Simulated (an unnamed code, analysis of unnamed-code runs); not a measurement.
# Does V_C go to the (001) surface of MgAl2C2?, part 2 of 2

How does the energy of V_C change with depth under the (001) face of MgAl2C2? Model: a cell of 90 host atoms with 1 C taken out, a symmetric slab with vacuum.

unnamed code; plane-wave PAW DFT, PBEsol; a slab with vacuum, neutral defects.

So far. Step 2 (The clean slab): On a dense mesh the slab's energy differs by 84 meV an atom, so the supercells take one more k-point along each vector. Step 3 (Does the supercell reconstruct?): Atoms end at most 0.02 Å from the small cell's positions, so the small cell's structure is at least a local minimum.

### 4. The defect, layer by layer

Level of this step: plane-wave PAW DFT, PBEsol, periodic cell with vacuum; relaxation of a neutral defect in a slab; PAW set soft_1 (unnamed code).

Each layer's defect is relaxed from random displacements, at more than one total moment, because the electrons or holes left behind may pair or not. Layer 1 is shown in full.

The input, layer1_M0.relax/input.yaml:

```yaml
crystal:
  lattice:
    - [10.171938, 0.0, 0.0]
    - [-5.085969, 8.809158, 0.0]
    - [0.0, 0.0, 23.0]
  atoms:
    - { symbol: Mg, position: [-0.00056116, 0.0001765, 0.37434471] }
    - { symbol: Mg, position: [-0.00060291, 0.00026805, 0.62518337] }
    - { symbol: Al, position: [0.11054116, 0.22242455, 0.46207019] }
    - { symbol: Al, position: [0.22165942, 0.11126833, 0.28763393] }
    - { symbol: Al, position: [0.11050772, 0.2224642, 0.7119066] }
    - { symbol: Al, position: [0.22163658, 0.11131423, 0.5374646] }
    - { symbol: C, position: [0.22164003, 0.1113058, 0.44213292] }
    - { symbol: C, position: [0.11055023, 0.22238576, 0.30555678] }
    - { symbol: C, position: [0.22162175, 0.11134995, 0.69397147] }
    - { symbol: C, position: [0.11053219, 0.22243375, 0.55739823] }
    - { symbol: Mg, position: [-0.00057251, 0.33350492, 0.37434441] }
    - { symbol: Mg, position: [-0.000579, 0.33358287, 0.62518311] }
    - { symbol: Al, position: [0.11053855, 0.55575683, 0.46207735] }
    - { symbol: Al, position: [0.22166913, 0.44461252, 0.28763359] }
    - { symbol: Al, position: [0.11050133, 0.55580536, 0.71189323] }
    - { symbol: Al, position: [0.22165134, 0.44465441, 0.53745859] }
    - { symbol: C, position: [0.22165045, 0.44464488, 0.44213617] }
    - { symbol: C, position: [0.11054626, 0.55571379, 0.30555513] }
    - { symbol: C, position: [0.22160957, 0.44468958, 0.69397104] }
    - { symbol: C, position: [0.11053143, 0.55575691, 0.55738754] }
    - { symbol: Mg, position: [-0.00056818, 0.66681987, 0.37435269] }
    - { symbol: Mg, position: [-0.00063574, 0.66690917, 0.62519599] }
    - { symbol: Al, position: [0.11052146, 0.88907619, 0.46207766] }
    - { symbol: Al, position: [0.22165751, 0.77793871, 0.28763776] }
    - { symbol: Al, position: [0.11050132, 0.88913053, 0.71189314] }
    - { symbol: Al, position: [0.22162377, 0.77798022, 0.53747036] }
    - { symbol: C, position: [0.22162554, 0.77796401, 0.44212285] }
    - { symbol: C, position: [0.11054666, 0.88905217, 0.30556176] }
    - { symbol: C, position: [0.22162447, 0.77802523, 0.69395067] }
    - { symbol: C, position: [0.11051469, 0.8890919, 0.55738718] }
    - { symbol: Mg, position: [0.33273879, 0.000144, 0.37435659] }
    - { symbol: Mg, position: [0.33274611, 0.00022929, 0.62519952] }
    - { symbol: Al, position: [0.44386855, 0.22241436, 0.46207754] }
    - { symbol: Al, position: [0.55497913, 0.111278, 0.28763459] }
    - { symbol: Al, position: [0.44384526, 0.22243766, 0.71190599] }
    - { symbol: Al, position: [0.55497846, 0.11131802, 0.5374695] }
    - { symbol: C, position: [0.55498526, 0.11131773, 0.44212528] }
    - { symbol: C, position: [0.44388097, 0.22240267, 0.30555287] }
    - { symbol: C, position: [0.55496371, 0.11133426, 0.69396812] }
    - { symbol: C, position: [0.44386357, 0.22241887, 0.55739762] }
    - { symbol: Mg, position: [0.33277636, 0.33350163, 0.37434571] }
    - { symbol: Mg, position: [0.33271822, 0.33353053, 0.62519207] }
    - { symbol: Al, position: [0.44387817, 0.55576701, 0.4620736] }
    - { symbol: Al, position: [0.55499986, 0.44462662, 0.28762745] }
    - { symbol: Al, position: [0.44382812, 0.55578029, 0.7118982] }
    - { symbol: Al, position: [0.55496423, 0.44464721, 0.53746175] }
    - { symbol: C, position: [0.55496496, 0.4446391, 0.44213767] }
    - { symbol: C, position: [0.44389127, 0.55573801, 0.30556064] }
    - { symbol: C, position: [0.4438682, 0.55577241, 0.55740115] }
    - { symbol: Mg, position: [0.3327528, 0.66682792, 0.37434891] }
    - { symbol: Mg, position: [0.3327193, 0.66687299, 0.62519237] }
    - { symbol: Al, position: [0.44385324, 0.88908571, 0.4620799] }
    - { symbol: Al, position: [0.55499724, 0.77796027, 0.28763952] }
    - { symbol: Al, position: [0.44385219, 0.88911309, 0.71189619] }
    - { symbol: Al, position: [0.55498032, 0.77799856, 0.53746632] }
    - { symbol: C, position: [0.55497341, 0.77798236, 0.44213412] }
    - { symbol: C, position: [0.44387832, 0.88906402, 0.30556638] }
    - { symbol: C, position: [0.55495087, 0.77799567, 0.69396108] }
    - { symbol: C, position: [0.44385175, 0.88909917, 0.55738468] }
    - { symbol: Mg, position: [0.6660723, 0.00018676, 0.37434985] }
    - { symbol: Mg, position: [0.66611192, 0.00023995, 0.62519775] }
    - { symbol: Al, position: [0.77719027, 0.22243916, 0.46207461] }
    - { symbol: Al, position: [0.88831994, 0.11126405, 0.28763275] }
    - { symbol: Al, position: [0.77718427, 0.22246734, 0.71189969] }
    - { symbol: Al, position: [0.88831223, 0.11135008, 0.53745346] }
    - { symbol: C, position: [0.88831612, 0.11134396, 0.44212836] }
    - { symbol: C, position: [0.77720693, 0.22238315, 0.30554305] }
    - { symbol: C, position: [0.88828331, 0.11133978, 0.69397859] }
    - { symbol: C, position: [0.77719996, 0.22245928, 0.55739227] }
    - { symbol: Mg, position: [0.66607881, 0.33350272, 0.37434957] }
    - { symbol: Mg, position: [0.66607426, 0.33355722, 0.62518461] }
    - { symbol: Al, position: [0.77717594, 0.55576368, 0.46206994] }
    - { symbol: Al, position: [0.8883207, 0.44460771, 0.28762436] }
    - { symbol: Al, position: [0.77715981, 0.55578405, 0.71190081] }
    - { symbol: Al, position: [0.88830487, 0.44468395, 0.53745662] }
    - { symbol: C, position: [0.88830808, 0.44466566, 0.44213476] }
    - { symbol: C, position: [0.77721141, 0.55571904, 0.30555955] }
    - { symbol: C, position: [0.88828473, 0.44469141, 0.69396546] }
    - { symbol: C, position: [0.7771822, 0.55577705, 0.55739613] }
    - { symbol: Mg, position: [0.66608425, 0.66684672, 0.37434092] }
    - { symbol: Mg, position: [0.66606752, 0.66688254, 0.62518485] }
    - { symbol: Al, position: [0.7771873, 0.88910838, 0.4620655] }
    - { symbol: Al, position: [0.88832453, 0.77793416, 0.2876339] }
    - { symbol: Al, position: [0.77716868, 0.88910496, 0.71190092] }
    - { symbol: Al, position: [0.88828784, 0.77800437, 0.53745633] }
    - { symbol: C, position: [0.88829219, 0.77798582, 0.442134] }
    - { symbol: C, position: [0.77721614, 0.88905375, 0.30556626] }
    - { symbol: C, position: [0.88827889, 0.77799853, 0.69396608] }
    - { symbol: C, position: [0.77719934, 0.88913488, 0.55739466] }
basis:
  ecutwfc: 420
  xc_grid: 2
hamiltonian:
  xc: pbesol
  pseudopotentials: { kind: paw, paw: { folder: soft_1 }, xc_functional: pbe }
kpoints:
  mp_grid: { grid: [2, 2, 1] }
scf:
  occupations: { method: fermi_dirac, width: 0.01 }
  max_iter: 80
output:
  forces: true
relax:
  f_tol: 0.03
  max_steps: 90
  random_displacement: { amplitude: 0.05, seed: 2038 }
```

Started as:

```console
dft run input.yaml --threads 32 --pin off --max-ram 84787MiB --backend cuda --events-out ev --progress --plain --runs-dir out --max-vram 78GiB
```

What it wrote:

```text
[... repeated set-up lines and file paths are left out, and long positions are rounded to six places ...]
[...]
Crystal: 89 atoms, lattice volume = 2060.943 Å³
Basis set: ecut = 420 eV, 40121 PW (Γ), exchange–correlation on 144×144×320 points (8 copies of the dense FFT grid, shifted against one another)
Bands: 303, of which v1, the nominal top of the filled ones, is band 214 counted from 1 (213 counted from 0)
[...]
relax step   1: F+E_penalty+E_count = -61921.84170872 eV  Δ(F+E_penalty+E_count) = +0.000e0 eV  max|allowed force component| = 1.415e0 eV/Å  Δτ_max = 0.0000 Å  (21 SCF iters, dr2 threshold 2.25e-5 eV, [...]
[...]
relax step   9: F+E_penalty+E_count = -61923.58582839 eV  Δ(F+E_penalty+E_count) = -3.437e-4 eV  max|allowed force component| = 1.689e-2 eV/Å  Δτ_max = 0.0099 Å  (6 SCF iters, accepted)
[...]
relax step  12: F+E_penalty+E_count = -61923.58862568 eV  Δ(F+E_penalty+E_count) = -1.867e-3 eV  max|allowed force component| = 2.961e-2 eV/Å  Δτ_max = 0.0340 Å  (8 SCF iters, accepted)
[...]
```

Elapsed: 12 s, on 1 × NVIDIA GB200 with 32 threads of Arm Neoverse V2, shared host; peak memory 1.4 GiB.

The steps of the relaxation:

| step | energy less that of the first step (eV) | largest force component (eV/Å) |
| --- | --- | --- |
| 1 | 0.0000 | 1.4147 |
| 2 | -1.3096 | 0.8314 |
| 3 | -1.7155 | 0.0980 |
| 4 | -1.6904 | 0.3847 |
| 5 | -1.7356 | 0.1032 |
| 6 | -1.7416 | 0.0553 |
| 7 | -1.7431 | 0.0271 |
| 8 | -1.7438 | 0.0170 |
| 9 | -1.7441 | 0.0169 |
| 10 | -1.7450 | 0.0213 |
| 11 | -1.7448 | 0.0619 |
| 12 | -1.7469 | 0.0296 |

Relaxation steps 4, 11 were tried and not accepted.

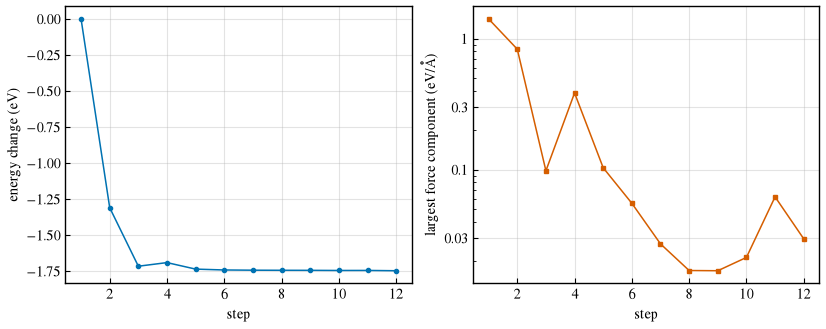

Energy and largest force along the relaxation.

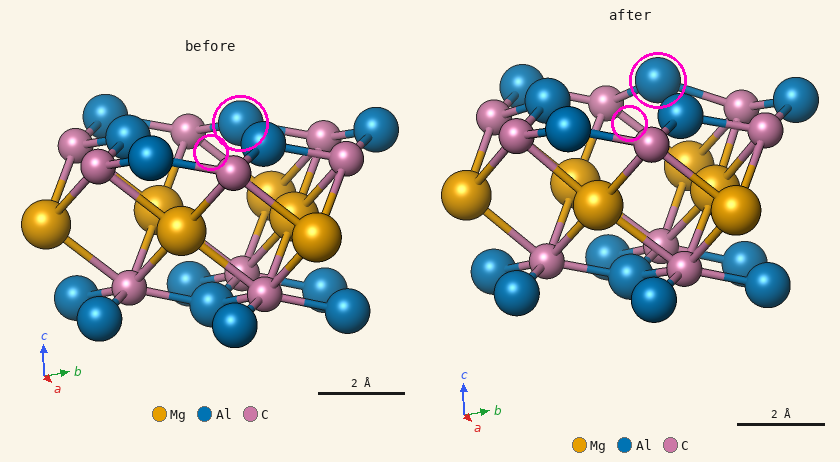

Before and after: the atoms that start within 5 Å of the centre. Al45, which moves most, is ringed if it is among them. A ring with no atom in it marks the empty centre.

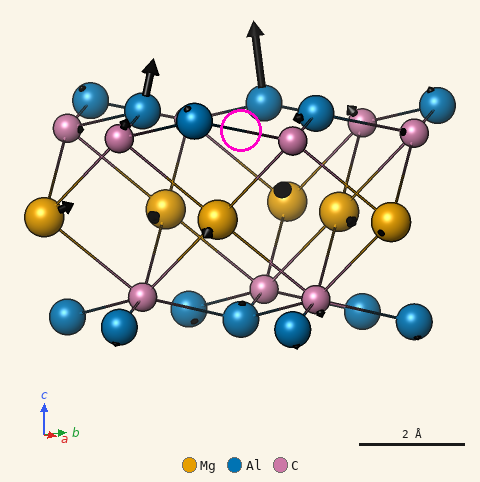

Displacements in the relaxation from the typed sites near the centre, exaggerated, the mean shift taken out; the longest in the cell stands for 0.33 Å. A ring marks the centre wherever it is empty.

The atoms that moved most (Å, from the sites as typed, ahead of the random displacement, the mean shift of all atoms taken out):

| atom | dx | dy | dz | length |
| --- | --- | --- | --- | --- |
| Al45 | -0.037 | -0.033 | 0.330 | 0.333 |
| Al35 | -0.025 | 0.049 | 0.184 | 0.192 |
| Mg51 | 0.102 | -0.054 | 0.063 | 0.131 |
| Mg32 | 0.004 | 0.077 | 0.033 | 0.084 |
| Mg42 | -0.065 | -0.022 | -0.029 | 0.075 |
| Mg71 | 0.034 | -0.043 | -0.039 | 0.067 |
| C58 | 0.010 | -0.044 | 0.047 | 0.065 |
| Mg81 | -0.025 | 0.044 | -0.030 | 0.058 |

The atoms nearest to the centre after the run:

| atom | distance (Å) |
| --- | --- |
| Al74 | 1.952 |
| Al35 | 2.000 |
| Al45 | 2.106 |
| Mg81 | 2.571 |
| Mg71 | 2.583 |
| Mg42 | 2.589 |
| C58 | 3.347 |
| C39 | 3.359 |
| C9 | 3.367 |
| C88 | 3.367 |
| C19 | 3.375 |
| C78 | 3.392 |

All relaxations:

| layer | depth (Å) | moment (μB) | outcome | structures computed | largest displacement from the input (Å) | time |
| --- | --- | --- | --- | --- | --- | --- |
| 1 | 0.41 | 0 | converged | 12 | 0.33 | 12 s |
| 1 | 0.41 | 2 | converged | 8 | 0.19 | 16 s |
| 2 | 3.55 | 0 | converged | 12 | 0.15 | 13 s |
| 2 | 3.55 | 2 | converged | 9 | 0.14 | 18 s |

The relaxation ends 20 meV an atom lower than the displaced start, with a largest force component of 0.030 eV/Å.

### 5. Energies and states

Single points on the relaxed structures give the energies, all at one sampling, and show where the defect's states lie.

The input, layer1_M0.point.pbesol/input.yaml:

```yaml
crystal:
  lattice:
    - [10.171938, 0.0, 0.0]
    - [-5.085969, 8.809158, 0.0]
    - [0.0, 0.0, 23.0]
  atoms:
    - { symbol: Mg, position: [-6.522e-05, -3.786e-05, 0.3739242] }
    - { symbol: Mg, position: [-0.00267631, 0.00019713, 0.62423612] }
[... 32 atom lines left out ...]
    - { symbol: Al, position: [0.44418488, 0.22787036, 0.71980108] }
[... 6 atom lines left out ...]
    - { symbol: Mg, position: [0.32512004, 0.33096955, 0.62379863] }
[... 2 atom lines left out ...]
    - { symbol: Al, position: [0.43837571, 0.55194174, 0.72612401] }
[... 25 atom lines left out ...]
    - { symbol: Mg, position: [0.66695048, 0.32859414, 0.6233803] }
[... 2 atom lines left out ...]
    - { symbol: Al, position: [0.77190762, 0.55114034, 0.71116967] }
[... 6 atom lines left out ...]
    - { symbol: Mg, position: [0.66612833, 0.67175368, 0.62377876] }
[... 7 atom lines left out ...]
    - { symbol: C, position: [0.77716755, 0.88905785, 0.55696239] }
basis:
  ecutwfc: 420
  xc_grid: 2
hamiltonian:
  xc: pbesol
  pseudopotentials: { kind: paw, paw: { folder: soft_1 }, xc_functional: pbe }
kpoints:
  mp_grid: { grid: [2, 2, 1] }
scf:
  occupations: { method: fermi_dirac, width: 0.01 }
  max_iter: 100
output:
  forces: true
  eigenvalues: true
  eigenstates: { localisation: true }
  populations: true
checkpoint:
  write: "../layer1_M0.point.pbesol.run"
  compress: false
  write_wavefunctions: false
  write_every: 100000
```

What it wrote:

```text
[...]
Crystal: 89 atoms, lattice volume = 2060.943 Å³
Basis set: ecut = 420 eV, 40121 PW (Γ), exchange–correlation on 144×144×320 points (8 copies of the dense FFT grid, shifted against one another)
Bands: 303, of which v1, the nominal top of the filled ones, is band 214 counted from 1 (213 counted from 0)
[...]
SCF iter   2: F=—  HF=-62103.631384 eV  |F-HF|=—  |Δ(HF+E_count)|=    9.09e1  Δρ=1.36e-1  dr2=1.94e3  ethr=3.10e-3  ⟨swp⟩=14.0  Hψ=6325  notcnv=0  defer=303  recentre
[...]
SCF iter  16: F=—  HF=-61923.588623 eV  |F-HF|=—  |Δ(HF+E_count)|=   3.60e-6  Δρ=4.13e-6  dr2=6.48e-7  ethr=6.91e-10  ⟨swp⟩=3.0  Hψ=1450  notcnv=0  defer=324
SCF iter  17: F=-61923.588626 eV  HF=-61923.588626 eV  |F-HF|=2.40e-8  |Δ(HF+E_count)|=   2.32e-6  Δρ=1.12e-6  dr2=5.74e-8  ethr=2.34e-11  ⟨swp⟩=24.8  Hψ=10674  notcnv=0
SCF 1 converged in 17 iterations: F = -61923.588626 eV  dr2 = 5.74e-8
[...]
SCF converged after 17 iterations
[...]
--- Löwdin populations: 89 sites ---
[...]
spilling = 0.009991 (of n_electrons = 428.000000)
[...]
```

It took 4.2 s on 1 × NVIDIA GB200 with 32 threads; peak memory 2.8 GiB.

The column dr2 measures how far the density is from self-consistency, as an energy; F and HF (Harris–Foulkes) agree once it is small.

From eigenstates.tsv, first k-point; energies on the run's zero. The participation number counts the atoms that a state is spread over, of 89; bands count from 0.

| spin | band | energy (eV) | occupation | participation | largest share on | share |
| --- | --- | --- | --- | --- | --- | --- |
| both | 208 | 1.671 | 2.00 | 15.0 | C68 | 0.12 |
| both | 209 | 1.895 | 2.00 | 41.4 | C59 | 0.04 |
| both | 210 | 1.896 | 2.00 | 41.3 | C30 | 0.04 |
| both | 211 | 2.075 | 2.00 | 21.3 | C67 | 0.07 |
| both | 212 | 2.075 | 2.00 | 21.4 | C87 | 0.07 |
| both | 213 | 3.115 | 2.00 | 12.2 | Al45 | 0.19 |
| both | 214 | 3.958 | 0.00 | 39.8 | Al45 | 0.08 |
| both | 215 | 4.056 | 0.00 | 12.6 | Al45 | 0.21 |
| both | 216 | 4.173 | 0.00 | 9.6 | Al74 | 0.25 |
| both | 217 | 4.328 | 0.00 | 43.3 | Al25 | 0.06 |
| both | 218 | 4.366 | 0.00 | 49.8 | Al5 | 0.07 |

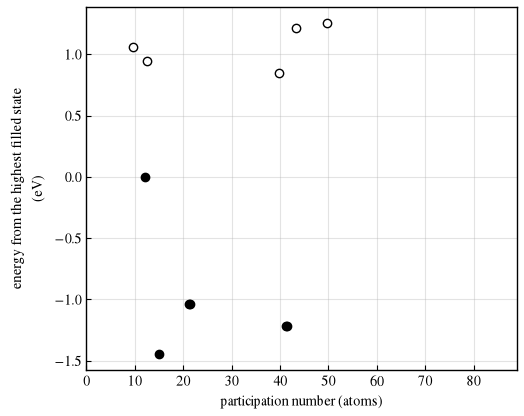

States next to the filling edge at the first k-point: energy against spread. Filled marks are occupied, open marks empty.

Under PBEsol, periodic cell with vacuum at the first k-point of a 2×2×1 Γ-centred mesh, the highest filled state is spread over 12 of 89 atoms, and the lowest empty one, 0.84 eV above it, is spread over 40 of 89 atoms.

Against the clean slab and C (diamond):

| layer | depth (Å) | total moment (μB) | formation energy (eV) | against the deepest layer (eV) |
| --- | --- | --- | --- | --- |
| 1 | 0.41 | 0 | 2.31 | -0.71 |
| 1 | 0.41 | 2 | 2.43 | -0.59 |
| 2 | 3.55 | 0 | 3.02 | 0.00 |
| 2 | 3.55 | 2 | 3.08 | 0.06 |

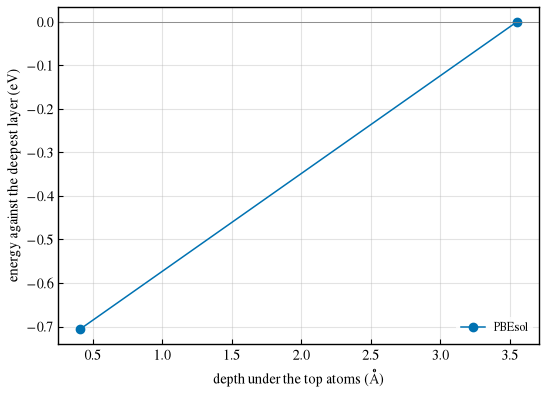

Lowest energy of the defect in each layer, against the deepest one.

### 6. What came out

* highest less deepest of the layers obtained (PBEsol): -0.71 eV
* layer of the lowest energy (PBEsol): 1

Under PBEsol V_C is 0.71 eV lower in layer 1 than in layer 2, 3.5 Å down, so it segregates to the surface. At 600 K the Boltzmann factor between the best layer and the deepest is about 10^6 a site, entropy of vibration left out. The clean slab's gap at this sampling is 1.82 eV. Limits: neutral states alone; one site a layer, which need not be the same crystallographic site in every layer, at most four layers; one defect on one side of the slab, 10.2 Å from its images and with no dipole correction; the deepest layer of so thin a slab is not yet bulk, and the thickness was not varied; the in-plane lattice is the database's, not relaxed here; no adsorbates, no temperature.

[Logs are printed without paths, hosts, clocks, repeated set-up lines and the standing remarks that a program may print on its own settings, such as how far it seeks lower states.]

[Hosts, paths, dates, database ids (printed as entryN), source tags and the programs' standing remarks are cut or masked in the printed files.]

[Maps of the electrostatic potential energy from the unnamed code leave out the sawtooth potential of an applied field or a dipole correction, so their vacuum need not be flat.]
